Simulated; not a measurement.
## InTe (Fm-3m): vibrational entropy S against temperature, fitted and tested on a withheld row

System: InTe (Fm-3m), 1 In and 1 Te in the cell. Cell as run: a = 4.354, b = 4.354, c = 4.354 Å, angles 60.0, 60.0, 60.0°, 2 atoms. From the study “Lattice dynamics of InTe (Fm-3m)”.

Method: DFT PBEsol, scalar-relativistic, plane waves, PAW; PAW set soft_1. Settings shared by all rows: cutoff 420 eV, 12×12×12 k-mesh, 4×4×4 q-mesh, Methfessel-Paxton occupations, smearing width 0.2 eV, PAW set soft 1. The program's warnings: eigensolver not converged. The phonon runs are without spin polarisation, although the cell has an odd electron count. Spin-orbit coupling is left out, which can matter for the heavy elements here. A phonon run warned that its eigensolver left some bands unconverged in a pass. These are harmonic frequencies at zero temperature: anharmonic shifts, linewidths and thermal expansion are left out.

Harmonic thermodynamic functions per atom, from the density of states. Interpolated from a 4×4×4 q mesh.

The table, with one value held back:

```
temperature (K)  vibrational entropy S (J/mol-atom/K)
              0                                  0.00
             50                                 10.42
            100                                 23.82
            200                                 39.96
            300                                 49.85
            400                                 56.95
            500                                 62.48
            600                                     ?
            700                                 70.84
            800                                 74.16
            900                                 77.09
           1000                                 79.72
```

Q: Choose a law, fit it, and give the withheld vibrational entropy S (temperature = 600 K).

**Law.** At high temperature the harmonic entropy is S = 3R [ln(T/θ₀) + 1] + b/T², with kθ₀ the geometric mean of ħω, so S − 3R ln T is a straight line in 1/T² (3R = 24.943 J/(mol K), T in K). Only rows from 300 K up are used. In symbols, S − 3R ln T = c0 + c1 (10⁴/T²), with vibrational entropy S in J/mol-atom/K.

**Fit.** Least squares on 7 rows: the means are 0.0388556 for 10⁴/T² and -92.5377 for S − 3R ln T; the sums about the means are Sxx = 0.00819644 and Sxy = 0.0133287. So c1 = Sxy/Sxx = 1.6262 and c0 = -92.5377 − c1 × 0.0388556 = -92.6008.

```
temperature (K)    10⁴/T²  S − 3R ln T  computed     fit  computed − fit
            300   0.11111     -92.4217     49.85  49.852          -0.002
            400    0.0625     -92.4975     56.95  56.948           0.002
            500      0.04     -92.5335     62.48  62.478           0.002
            700  0.020408     -92.5662     70.84  70.839           0.001
            800  0.015625     -92.5769     74.16  74.162          -0.002
            900  0.012346     -92.5849     77.09  77.094          -0.004
           1000      0.01     -92.5829     79.72  79.718           0.002
```

The intercept is 3R (1 − ln θ₀), so θ₀ = exp(1 − c0/3R) = 111 K, or 77.4 cm⁻¹.

**Prediction.** At temperature = 600 K, 10⁴/T² = 0.027778, the fit gives S − 3R ln T = -92.5556, so the law predicts 67.006 J/mol-atom/K. The computed value is 67.00 J/mol-atom/K, within one unit of its last digit of the prediction. The row lies between fitted rows, so this is an interpolation.

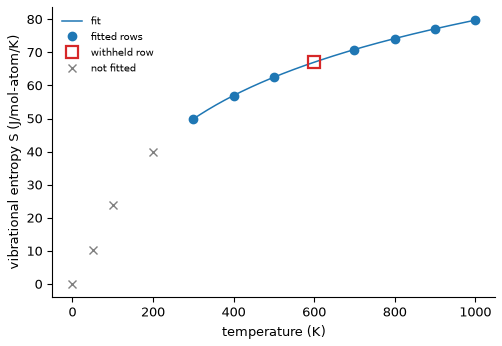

The rows, the fitted law and the withheld row.

Run time: 4.5 min on 4 threads of Intel Xeon Platinum 8488C (Sapphire Rapids), shared host (DFPT phonons, PBEsol, InTe, 2 atoms, k-mesh 12×12×12, cutoff 420 eV, q-mesh 4×4×4).

[Logs are printed without paths, hosts, clocks, repeated set-up lines and the standing remarks that a program may print on its own settings, such as how far it seeks lower states.]

[Hosts, paths, dates, database ids (printed as entryN), source tags and the programs' standing remarks are cut or masked in the printed files.]
